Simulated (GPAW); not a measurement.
# Bands of ZrS₂ along high-symmetry lines

ZrS₂, trigonal, space group P3̄m1 (No. 164), with a = 3.691 Å and c = 6.041 Å. The bands below were calculated in GPAW with the LDA functional (a plane-wave cutoff of 450 eV). Dots are the computed points. Zero is the top of the valence band.

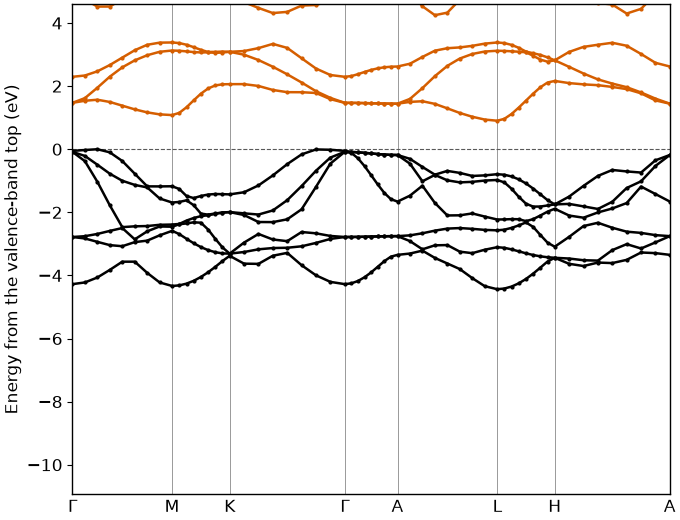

Along this path the valence-band top lies between Γ and M (about 25 % of the way from Γ) and the conduction-band bottom at L. The gap between them is 0.90 eV and indirect; the smallest vertical gap is 1.52 eV, at Γ. Another maximum, between Γ and K (about 25 % of the way from Γ), lies only 7 meV lower. The uppermost set of filled bands, six in number, spans 4.4 eV on these lines. Gaps from LDA tend to fall short of measured ones, often by a third or more.

| point | highest filled (eV) | lowest empty (eV) | difference (eV) |
| --- | --- | --- | --- |
| Γ | −0.05 | 1.47 | 1.52 |
| M | −1.17 | 1.08 | 2.26 |
| K | −1.43 | 2.06 | 3.49 |
| A | −0.18 | 1.44 | 1.63 |
| L | −0.79 | 0.90 | 1.69 |
| H | −1.75 | 2.16 | 3.91 |

Measured cost of this study's runs, whether or not they are used above (GPAW, LDA, ZrS2, 3 atoms, cutoff 450 eV), all on 4 MPI ranks of Arm Neoverse V1, shared host:

| run | k-mesh | wall time |
| --- | --- | --- |
| SCF | 6×6×4 | 7.6 s |
| bands | – | 14 s |

Each time is that of one step. Some steps read the files of earlier runs, which need not all be listed here.
